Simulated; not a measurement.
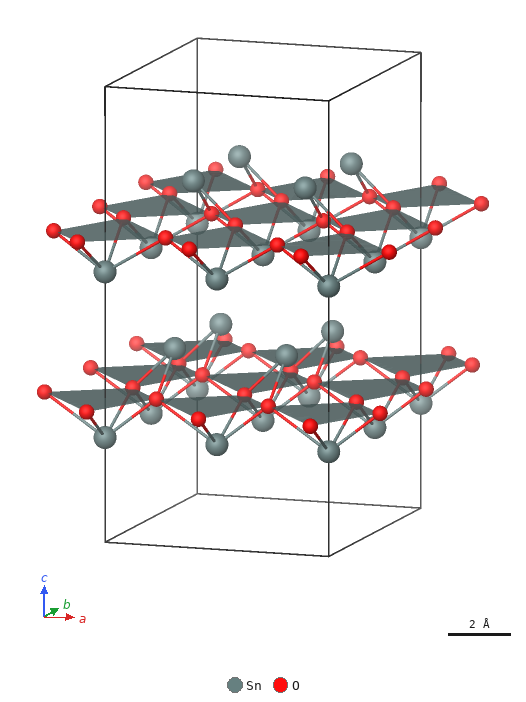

*The input geometry (polyhedral view of the 2 × 2 repeat of the cell, with the vacuum cut short, seen slightly off an axis; polyhedra are completed across the faces of the cell).*

Run report: SnO, geometry relaxation (part 1 of 3)

The run: geometry relaxation of SnO (slab, 8 atoms in the cell). Method and program: DFT PBE+D3(BJ), scalar-relativistic, plane waves, PAW, no spin polarisation.

The structure derives from an entry of the Crystallography Open Database. It belongs to a series of runs on one base structure; here: clean surface, atoms relaxed.

### Output
```
Engine: dft, aarch64-unknown-linux-gnu
Pseudopotentials: kind: paw
Pseudopotential: Sn, paw, valence charge 14, recommended cutoff 420 eV (normal), Sn.paw
Pseudopotential: O, paw, valence charge 6, recommended cutoff 420 eV (normal), O.paw
Functional definition: PBE
  parameter kappa = 0.804
  parameter beta = 0.06672455060314922
  exchange = pbe_x(kappa = kappa, mu = beta*pi^2/3)
  correlation = pbe_c(beta = beta)
Crystal: 8 atoms, lattice volume = 376.026 Å³
Basis set: ecut = 420 eV, 7387 PW (Γ), exchange–correlation on 54×54×360 points (8 copies of the dense FFT grid, shifted against one another)
Bands: 48, of which v1, the nominal top of the filled ones, is band 40 counted from 1 (39 counted from 0)
Symmetry: 2 space group operations
Space group: Cm (ITA 8), of the structure as read, at distance tolerance 7.2e-5 Å
k-points: 16 of 49 (time reversal used)
Non-local potential: Sn, projectors of the file, l = 0: 2, l = 1: 2, l = 2: 2, l = 3: 2
Non-local potential: O, projectors of the file, l = 0: 2, l = 1: 2, l = 2: 1
PAW form: soft (Blöchl's): semilocal exchange-correlation on the pseudo side does not see the compensation charge
PAW one-centre angular grid: Sn, 590 points (default); XC on 64 Gauss nodes
PAW one-centre angular grid: O, 110 points (default); XC on 64 Gauss nodes
Initial density: superposition of atomic densities (neutral atoms: chi_scale 0, normalization atom), corrected by the library's trained network
Initial wavefunctions: pseudopotential atomic-orbital guess
Functional: x = pbe(κ = 0.804, μ = 0.2195149727645171), c = pbe(β = 0.06672455060314922)
SCF iter   1: F=—  HF=-26360.446422 eV  |F-HF|=—  |Δ(HF+E_count)|=         —  Δρ=8.18e-3  dr2=2.90e-1  ethr=1.77e-3  p=-0.013 e·Å  D=-6.02e-3 V/Å  ΔV_dip=0.16 eV  dr2_dipole=3.52e-2  V_vac-E_F(+/−)=3.24/3.08 eV  ⟨swp⟩=7.7  Hψ=3163  notcnv=0
efield: sawtooth ramp at fractional position 0.9800 (placed from the atoms, in the widest stretch of the axis that holds none; the zero of the levels goes with the place), width 0.0400; the density the first Hamiltonian is built on has a dipole p = -0.013 e·Å; the dipole correction subtracts the counter field D = -6.02e-3 V/Å, which shifts the + side's vacuum level by +0.16 eV against the − side's; the planar-averaged density in the ramp window peaks in size at 1.0e-5 e/Å³
preconditioner: auto → LDOS  [insulator: Δε(μ)=0.054 eV  Ē_g=16.946 eV  σ=0.050 eV  W_gap=0.56  n_scr=60 (ndim 8)  ℏωp=17.1 eV  f_vac=0.553  D(μ)=1.90/eV (n_scr^D=8)  ε∞_Penn≈2.0  β→1.0]
SCF iter   2: F=—  HF=-26360.534045 eV  |F-HF|=—  |Δ(HF+E_count)|=   8.76e-2  Δρ=1.40e-2  dr2=1.51e0  ethr=3.63e-4  p=-0.003 e·Å  D=-1.64e-3 V/Å  ΔV_dip=0.04 eV  dr2_dipole=1.44e-1  V_vac-E_F(+/−)=2.60/2.56 eV  ⟨swp⟩=3.1  Hψ=1379  notcnv=0  defer=38  recentre
SCF iter   3: F=—  HF=-26360.428178 eV  |F-HF|=—  |Δ(HF+E_count)|=   1.06e-1  Δρ=4.31e-3  dr2=9.93e-2  ethr=3.63e-4  p=-0.006 e·Å  D=-2.81e-3 V/Å  ΔV_dip=0.07 eV  dr2_dipole=1.26e-2  V_vac-E_F(+/−)=3.15/3.07 eV  ⟨swp⟩=3.4  Hψ=1230  notcnv=0  defer=38
SCF iter   4: F=—  HF=-26360.421112 eV  |F-HF|=—  |Δ(HF+E_count)|=   7.07e-3  Δρ=1.06e-3  dr2=1.62e-2  ethr=1.24e-4  p=0.002 e·Å  D=7.54e-4 V/Å  ΔV_dip=-0.02 eV  dr2_dipole=5.08e-3  V_vac-E_F(+/−)=3.04/3.06 eV  ⟨swp⟩=2.1  Hψ=963  notcnv=0  defer=39
SCF iter   5: F=—  HF=-26360.420677 eV  |F-HF|=—  |Δ(HF+E_count)|=   4.35e-4  Δρ=7.64e-4  dr2=7.32e-3  ethr=2.02e-5  p=-0.002 e·Å  D=-7.87e-4 V/Å  ΔV_dip=0.02 eV  dr2_dipole=1.69e-3  V_vac-E_F(+/−)=3.04/3.02 eV  ⟨swp⟩=1.1  Hψ=746  notcnv=0  defer=39
SCF iter   6: F=—  HF=-26360.420603 eV  |F-HF|=—  |Δ(HF+E_count)|=   7.45e-5  Δρ=1.11e-4  dr2=1.13e-4  ethr=9.15e-6  p=-0.001 e·Å  D=-5.67e-4 V/Å  ΔV_dip=0.01 eV  dr2_dipole=5.43e-5  V_vac-E_F(+/−)=3.05/3.04 eV  ⟨swp⟩=1.1  Hψ=731  notcnv=0  defer=39
SCF iter   7: F=-26360.420678 eV  HF=-26360.420646 eV  |F-HF|=3.15e-5  |Δ(HF+E_count)|=   4.36e-5  Δρ=4.76e-5  dr2=5.34e-6  ethr=5.00e-8  p=-0.003 e·Å  D=-1.30e-3 V/Å  ΔV_dip=0.03 eV  dr2_dipole=1.27e-6  V_vac-E_F(+/−)=3.06/3.03 eV  ⟨swp⟩=13.1  Hψ=4027  notcnv=0
SCF 1 converged in 7 iterations: F = -26360.420678 eV  dr2 = 5.34e-6
  greatest PAW one-centre occupation: 0.993 electrons in one spin orbital (limit 2), on the Sn atom at site 0 (counted from 0), in its partial waves of l = 2
relax step   1: F+E_penalty+E_count = -26360.42067777 eV  Δ(F+E_penalty+E_count) = +0.000e0 eV  max|allowed force component| = 7.188e0 eV/Å  Δτ_max = 0.0000 Å  (7 SCF iters, dr2 threshold 4.00e-5 eV, accepted)
Initial density: handed on by an earlier stage of this run
Initial wavefunctions: those handed on with the density
iter 1 solved again at ethr=1.04e-3 eV; its pass at ethr=3.10e-3 eV (dr2=8.36e-1 eV) is discarded
SCF iter   1: F=—  HF=-26366.167736 eV  |F-HF|=—  |Δ(HF+E_count)|=         —  Δρ=1.57e-2  dr2=8.37e-1  ethr=1.04e-3  p=-0.003 e·Å  D=-1.30e-3 V/Å  ΔV_dip=0.03 eV  dr2_dipole=6.89e-2  V_vac-E_F(+/−)=3.83/3.80 eV  ⟨swp⟩=1.0  Hψ=3836  notcnv=0  defer=23
efield: sawtooth ramp at fractional position 0.9800 (handed on by an earlier solve), width 0.0400; the density the first Hamiltonian is built on has a dipole p = -0.003 e·Å; the dipole correction subtracts the counter field D = -1.30e-3 V/Å, which shifts the + side's vacuum level by +0.03 eV against the − side's; the planar-averaged density in the ramp window peaks in size at 8.9e-7 e/Å³
preconditioner: auto → Resta (q_TF=auto, 2.108 Å⁻¹)  ε∞=2.0  [insulator: Δε(μ)=1.743 eV  Ē_g=17.419 eV  σ=0.050 eV  W_gap=1.00  n_scr=60 (ndim 8)  ℏωp=17.1 eV  f_vac=0.566  D(μ)=0.00/eV (n_scr^D=0)  ε∞_Penn≈2.0  vacuum switching on, ρ_ref=2.2e-2 e/Å³]
SCF iter   2: F=—  HF=-26365.980603 eV  |F-HF|=—  |Δ(HF+E_count)|=   1.87e-1  Δρ=7.58e-3  dr2=2.83e-1  ethr=1.04e-3  p=0.144 e·Å  D=6.93e-2 V/Å  ΔV_dip=-1.82 eV  dr2_dipole=5.47e-2  V_vac-E_F(+/−)=2.93/4.75 eV  ⟨swp⟩=3.4  Hψ=1704  notcnv=0  defer=46
SCF iter   3: F=—  HF=-26365.939782 eV  |F-HF|=—  |Δ(HF+E_count)|=   4.08e-2  Δρ=4.36e-3  dr2=7.60e-2  ethr=3.54e-4  p=0.042 e·Å  D=2.02e-2 V/Å  ΔV_dip=-0.53 eV  dr2_dipole=1.50e-2  V_vac-E_F(+/−)=3.80/4.33 eV  ⟨swp⟩=3.8  Hψ=1409  notcnv=0  defer=46
SCF iter   4: F=—  HF=-26365.931340 eV  |F-HF|=—  |Δ(HF+E_count)|=   8.44e-3  Δρ=2.51e-3  dr2=2.16e-2  ethr=9.50e-5  p=0.070 e·Å  D=3.38e-2 V/Å  ΔV_dip=-0.89 eV  dr2_dipole=2.24e-4  V_vac-E_F(+/−)=3.55/4.44 eV  ⟨swp⟩=2.7  Hψ=988  notcnv=0  defer=45
SCF iter   5: F=—  HF=-26365.928154 eV  |F-HF|=—  |Δ(HF+E_count)|=   3.19e-3  Δρ=7.85e-4  dr2=1.45e-3  ethr=2.71e-5  p=0.073 e·Å  D=3.54e-2 V/Å  ΔV_dip=-0.93 eV  dr2_dipole=7.93e-5  V_vac-E_F(+/−)=3.56/4.49 eV  ⟨swp⟩=2.1  Hψ=1138  notcnv=0  defer=44
SCF iter   6: F=—  HF=-26365.928499 eV  |F-HF|=—  |Δ(HF+E_count)|=   3.45e-4  Δρ=2.31e-4  dr2=2.51e-4  ethr=1.82e-6  p=0.076 e·Å  D=3.64e-2 V/Å  ΔV_dip=-0.96 eV  dr2_dipole=7.53e-8  V_vac-E_F(+/−)=3.56/4.52 eV  ⟨swp⟩=2.0  Hψ=964  notcnv=0  defer=44
SCF iter   7: F=-26365.928550 eV  HF=-26365.928540 eV  |F-HF|=9.68e-6  |Δ(HF+E_count)|=   4.15e-5  Δρ=6.65e-5  dr2=1.56e-5  ethr=1.25e-7  p=0.076 e·Å  D=3.65e-2 V/Å  ΔV_dip=-0.96 eV  dr2_dipole=7.63e-9  V_vac-E_F(+/−)=3.55/4.51 eV  ⟨swp⟩=15.2  Hψ=3973  notcnv=0
SCF 2 converged in 7 iterations: F = -26365.928550 eV  dr2 = 1.56e-5
relax step   2: F+E_penalty+E_count = -26365.92855015 eV  Δ(F+E_penalty+E_count) = -5.508e0 eV  max|allowed force component| = 2.923e0 eV/Å  Δτ_max = 0.1918 Å  (7 SCF iters, dr2 threshold 1.00e-4 eV, accepted)
iter 1 solved again at ethr=1.17e-3 eV; its pass at ethr=3.10e-3 eV (dr2=9.33e-1 eV) is discarded
SCF iter   1: F=—  HF=-26367.497158 eV  |F-HF|=—  |Δ(HF+E_count)|=         —  Δρ=1.32e-2  dr2=9.34e-1  ethr=1.17e-3  p=0.076 e·Å  D=3.65e-2 V/Å  ΔV_dip=-0.96 eV  dr2_dipole=1.19e-1  V_vac-E_F(+/−)=3.31/4.27 eV  ⟨swp⟩=1.1  Hψ=3708  notcnv=0  defer=29
efield: sawtooth ramp at fractional position 0.9800 (handed on by an earlier solve), width 0.0400; the density the first Hamiltonian is built on has a dipole p = 0.076 e·Å; the dipole correction subtracts the counter field D = 3.65e-2 V/Å, which shifts the + side's vacuum level by -0.96 eV against the − side's; the planar-averaged density in the ramp window peaks in size at 1.5e-6 e/Å³
preconditioner: auto → Resta (q_TF=auto, 2.108 Å⁻¹)  ε∞=1.9  [insulator: Δε(μ)=1.852 eV  Ē_g=17.713 eV  σ=0.050 eV  W_gap=1.00  n_scr=60 (ndim 8)  ℏωp=17.1 eV  f_vac=0.571  D(μ)=0.00/eV (n_scr^D=0)  ε∞_Penn≈1.9  vacuum switching on, ρ_ref=2.3e-2 e/Å³]
SCF iter   2: F=—  HF=-26367.231446 eV  |F-HF|=—  |Δ(HF+E_count)|=   2.66e-1  Δρ=6.37e-3  dr2=1.93e-1  ethr=1.17e-3  p=-0.121 e·Å  D=-5.80e-2 V/Å  ΔV_dip=1.53 eV  dr2_dipole=5.32e-2  V_vac-E_F(+/−)=4.49/2.96 eV  ⟨swp⟩=3.7  Hψ=1753  notcnv=0  defer=48
SCF iter   3: F=—  HF=-26367.197144 eV  |F-HF|=—  |Δ(HF+E_count)|=   3.43e-2  Δρ=3.29e-3  dr2=7.54e-2  ethr=2.41e-4  p=0.014 e·Å  D=6.64e-3 V/Å  ΔV_dip=-0.17 eV  dr2_dipole=2.69e-2  V_vac-E_F(+/−)=3.73/3.90 eV  ⟨swp⟩=4.1  Hψ=1942  notcnv=0  defer=48
SCF iter   4: F=—  HF=-26367.181351 eV  |F-HF|=—  |Δ(HF+E_count)|=   1.58e-2  Δρ=1.40e-3  dr2=5.71e-3  ethr=9.43e-5  p=-0.043 e·Å  D=-2.05e-2 V/Å  ΔV_dip=0.54 eV  dr2_dipole=1.64e-4  V_vac-E_F(+/−)=4.07/3.53 eV  ⟨swp⟩=3.1  Hψ=1047  notcnv=0  defer=48
SCF iter   5: F=—  HF=-26367.180900 eV  |F-HF|=—  |Δ(HF+E_count)|=   4.51e-4  Δρ=6.12e-4  dr2=1.06e-3  ethr=7.14e-6  p=-0.040 e·Å  D=-1.94e-2 V/Å  ΔV_dip=0.51 eV  dr2_dipole=2.91e-6  V_vac-E_F(+/−)=4.05/3.54 eV  ⟨swp⟩=2.0  Hψ=1130  notcnv=0  defer=48
SCF iter   6: F=—  HF=-26367.180860 eV  |F-HF|=—  |Δ(HF+E_count)|=   4.02e-5  Δρ=1.53e-4  dr2=5.71e-5  ethr=1.25e-7  p=-0.039 e·Å  D=-1.89e-2 V/Å  ΔV_dip=0.50 eV  dr2_dipole=7.92e-9  V_vac-E_F(+/−)=4.04/3.54 eV  ⟨swp⟩=16.7  Hψ=4529  notcnv=0
SCF iter   7: F=-26367.180883 eV  HF=-26367.180889 eV  |F-HF|=5.68e-6  |Δ(HF+E_count)|=   2.93e-5  Δρ=6.45e-5  dr2=1.40e-5  ethr=7.14e-8  p=-0.039 e·Å  D=-1.89e-2 V/Å  ΔV_dip=0.50 eV  dr2_dipole=9.35e-9  V_vac-E_F(+/−)=4.04/3.54 eV  ⟨swp⟩=8.4  Hψ=3069  notcnv=0
SCF 3 converged in 7 iterations: F = -26367.180883 eV  dr2 = 1.40e-5
  greatest PAW one-centre occupation: 0.993 electrons in one spin orbital (limit 2), on the Sn atom at site 7 (counted from 0), in its partial waves of l = 2
relax step   3: F+E_penalty+E_count = -26367.18088343 eV  Δ(F+E_penalty+E_count) = -1.252e0 eV  max|allowed force component| = 1.037e0 eV/Å  Δτ_max = 0.1971 Å  (7 SCF iters, dr2 threshold 1.00e-4 eV, accepted)
iter 1 solved again at ethr=4.82e-4 eV; its pass at ethr=3.10e-3 eV (dr2=3.85e-1 eV) is discarded
SCF iter   1: F=—  HF=-26367.447000 eV  |F-HF|=—  |Δ(HF+E_count)|=         —  Δρ=9.77e-3  dr2=3.87e-1  ethr=4.82e-4  p=-0.039 e·Å  D=-1.89e-2 V/Å  ΔV_dip=0.50 eV  dr2_dipole=9.78e-3  V_vac-E_F(+/−)=4.26/3.76 eV  ⟨swp⟩=1.1  Hψ=3573  notcnv=0  defer=45
efield: sawtooth ramp at fractional position 0.9800 (handed on by an earlier solve), width 0.0400; the density the first Hamiltonian is built on has a dipole p = -0.039 e·Å; the dipole correction subtracts the counter field D = -1.89e-2 V/Å, which shifts the + side's vacuum level by +0.50 eV against the − side's; the planar-averaged density in the ramp window peaks in size at 3.6e-7 e/Å³
preconditioner: auto → Resta (q_TF=auto, 2.108 Å⁻¹)  ε∞=1.9  [insulator: Δε(μ)=1.403 eV  Ē_g=17.595 eV  σ=0.050 eV  W_gap=1.00  n_scr=60 (ndim 8)  ℏωp=17.1 eV  f_vac=0.581  D(μ)=0.00/eV (n_scr^D=0)  ε∞_Penn≈1.9  vacuum switching on, ρ_ref=2.2e-2 e/Å³]
SCF iter   2: F=—  HF=-26367.347508 eV  |F-HF|=—  |Δ(HF+E_count)|=   9.95e-2  Δρ=4.96e-3  dr2=7.53e-2  ethr=4.82e-4  p=0.017 e·Å  D=8.31e-3 V/Å  ΔV_dip=-0.22 eV  dr2_dipole=4.46e-3  V_vac-E_F(+/−)=3.71/3.93 eV  ⟨swp⟩=2.6  Hψ=1151  notcnv=0  defer=46
SCF iter   3: F=—  HF=-26367.340490 eV  |F-HF|=—  |Δ(HF+E_count)|=   7.02e-3  Δρ=2.60e-3  dr2=3.52e-2  ethr=9.41e-5  p=-0.034 e·Å  D=-1.61e-2 V/Å  ΔV_dip=0.42 eV  dr2_dipole=8.26e-3  V_vac-E_F(+/−)=4.24/3.81 eV  ⟨swp⟩=2.6  Hψ=1181  notcnv=0  defer=47
SCF iter   4: F=—  HF=-26367.336022 eV  |F-HF|=—  |Δ(HF+E_count)|=   4.47e-3  Δρ=9.94e-4  dr2=4.14e-3  ethr=4.40e-5  p=0.001 e·Å  D=6.83e-4 V/Å  ΔV_dip=-0.02 eV  dr2_dipole=5.74e-4  V_vac-E_F(+/−)=3.95/3.96 eV  ⟨swp⟩=2.2  Hψ=1125  notcnv=0  defer=45
SCF iter   5: F=—  HF=-26367.336166 eV  |F-HF|=—  |Δ(HF+E_count)|=   1.44e-4  Δρ=5.91e-4  dr2=1.91e-3  ethr=5.17e-6  p=-0.007 e·Å  D=-3.51e-3 V/Å  ΔV_dip=0.09 eV  dr2_dipole=1.14e-4  V_vac-E_F(+/−)=3.97/3.88 eV  ⟨swp⟩=2.0  Hψ=1053  notcnv=0  defer=45
SCF iter   6: F=—  HF=-26367.335979 eV  |F-HF|=—  |Δ(HF+E_count)|=   1.87e-4  Δρ=1.45e-4  dr2=1.60e-4  ethr=2.39e-6  p=-0.005 e·Å  D=-2.60e-3 V/Å  ΔV_dip=0.07 eV  dr2_dipole=4.47e-6  V_vac-E_F(+/−)=3.97/3.90 eV  ⟨swp⟩=2.0  Hψ=935  notcnv=0  defer=45
SCF iter   7: F=-26367.335979 eV  HF=-26367.335979 eV  |F-HF|=8.35e-7  |Δ(HF+E_count)|=   1.84e-7  Δρ=4.83e-5  dr2=1.15e-5  ethr=1.25e-7  p=-0.005 e·Å  D=-2.46e-3 V/Å  ΔV_dip=0.06 eV  dr2_dipole=4.53e-7  V_vac-E_F(+/−)=3.97/3.91 eV  ⟨swp⟩=13.6  Hψ=3879  notcnv=0
SCF 4 converged in 7 iterations: F = -26367.335979 eV  dr2 = 1.15e-5
relax step   4: F+E_penalty+E_count = -26367.33597938 eV  Δ(F+E_penalty+E_count) = -1.551e-1 eV  max|allowed force component| = 3.663e-1 eV/Å  Δτ_max = 0.1918 Å  (7 SCF iters, dr2 threshold 1.00e-4 eV, accepted)
iter 1 solved again at ethr=6.66e-4 eV; its pass at ethr=3.10e-3 eV (dr2=5.33e-1 eV) is discarded
SCF iter   1: F=—  HF=-26367.569384 eV  |F-HF|=—  |Δ(HF+E_count)|=         —  Δρ=1.16e-2  dr2=5.35e-1  ethr=6.66e-4  p=-0.005 e·Å  D=-2.46e-3 V/Å  ΔV_dip=0.06 eV  dr2_dipole=2.21e-3  V_vac-E_F(+/−)=4.07/4.01 eV  ⟨swp⟩=1.1  Hψ=3558  notcnv=0  defer=41
efield: sawtooth ramp at fractional position 0.9800 (handed on by an earlier solve), width 0.0400; the density the first Hamiltonian is built on has a dipole p = -0.005 e·Å; the dipole correction subtracts the counter field D = -2.46e-3 V/Å, which shifts the + side's vacuum level by +0.06 eV against the − side's; the planar-averaged density in the ramp window peaks in size at 1.2e-6 e/Å³
preconditioner: auto → Resta (q_TF=auto, 2.108 Å⁻¹)  ε∞=1.9  [insulator: Δε(μ)=1.019 eV  Ē_g=17.702 eV  σ=0.050 eV  W_gap=1.00  n_scr=60 (ndim 8)  ℏωp=17.1 eV  f_vac=0.596  D(μ)=0.00/eV (n_scr^D=0)  ε∞_Penn≈1.9  vacuum switching on, ρ_ref=2.3e-2 e/Å³]
SCF iter   2: F=—  HF=-26367.425924 eV  |F-HF|=—  |Δ(HF+E_count)|=   1.43e-1  Δρ=5.24e-3  dr2=9.06e-2  ethr=6.66e-4  p=0.021 e·Å  D=1.02e-2 V/Å  ΔV_dip=-0.27 eV  dr2_dipole=1.59e-3  V_vac-E_F(+/−)=3.67/3.94 eV  ⟨swp⟩=2.6  Hψ=1086  notcnv=0  defer=41
SCF iter   3: F=—  HF=-26367.419676 eV  |F-HF|=—  |Δ(HF+E_count)|=   6.25e-3  Δρ=3.00e-3  dr2=5.50e-2  ethr=1.13e-4  p=-0.015 e·Å  D=-7.16e-3 V/Å  ΔV_dip=0.19 eV  dr2_dipole=6.55e-3  V_vac-E_F(+/−)=4.26/4.07 eV  ⟨swp⟩=3.8  Hψ=1445  notcnv=0  defer=43
SCF iter   4: F=—  HF=-26367.411934 eV  |F-HF|=—  |Δ(HF+E_count)|=   7.74e-3  Δρ=1.18e-3  dr2=5.01e-3  ethr=6.88e-5  p=0.016 e·Å  D=7.69e-3 V/Å  ΔV_dip=-0.20 eV  dr2_dipole=7.51e-4  V_vac-E_F(+/−)=3.91/4.11 eV  ⟨swp⟩=2.4  Hψ=1206  notcnv=0  defer=43
SCF iter   5: F=—  HF=-26367.411956 eV  |F-HF|=—  |Δ(HF+E_count)|=   2.15e-5  Δρ=5.66e-4  dr2=2.14e-3  ethr=6.26e-6  p=0.005 e·Å  D=2.18e-3 V/Å  ΔV_dip=-0.06 eV  dr2_dipole=2.87e-4  V_vac-E_F(+/−)=3.95/4.01 eV  ⟨swp⟩=2.0  Hψ=1049  notcnv=0  defer=43
SCF iter   6: F=—  HF=-26367.411807 eV  |F-HF|=—  |Δ(HF+E_count)|=   1.49e-4  Δρ=1.88e-4  dr2=2.04e-4  ethr=2.68e-6  p=0.008 e·Å  D=3.73e-3 V/Å  ΔV_dip=-0.10 eV  dr2_dipole=1.28e-5  V_vac-E_F(+/−)=3.94/4.03 eV  ⟨swp⟩=1.9  Hψ=923  notcnv=0  defer=43
SCF iter   7: F=-26367.411807 eV  HF=-26367.411803 eV  |F-HF|=3.82e-6  |Δ(HF+E_count)|=   3.96e-6  Δρ=5.40e-5  dr2=1.30e-5  ethr=2.09e-8  p=0.009 e·Å  D=4.15e-3 V/Å  ΔV_dip=-0.11 eV  dr2_dipole=5.72e-7  V_vac-E_F(+/−)=3.93/4.04 eV  ⟨swp⟩=13.8  Hψ=4250  notcnv=0
SCF 5 converged in 7 iterations: F = -26367.411807 eV  dr2 = 1.30e-5
relax step   5: F+E_penalty+E_count = -26367.41180698 eV  Δ(F+E_penalty+E_count) = -7.583e-2 eV  max|allowed force component| = 1.916e-1 eV/Å  Δτ_max = 0.1911 Å  (7 SCF iters, dr2 threshold 1.68e-5 eV, accepted)
```

Cost: the PBE+D3(BJ) relaxation behind this (8 atoms in its input) took 4 min (wall time) on one thread of Arm Neoverse V2, with a peak memory of 0.59 GiB. Launch command: `dft run input.yaml --threads 1 --pin off --max-ram 2211MiB --backend cpu --events-out ev --progress --plain --runs-dir out`. The host was shared with other jobs. The program was a development build.
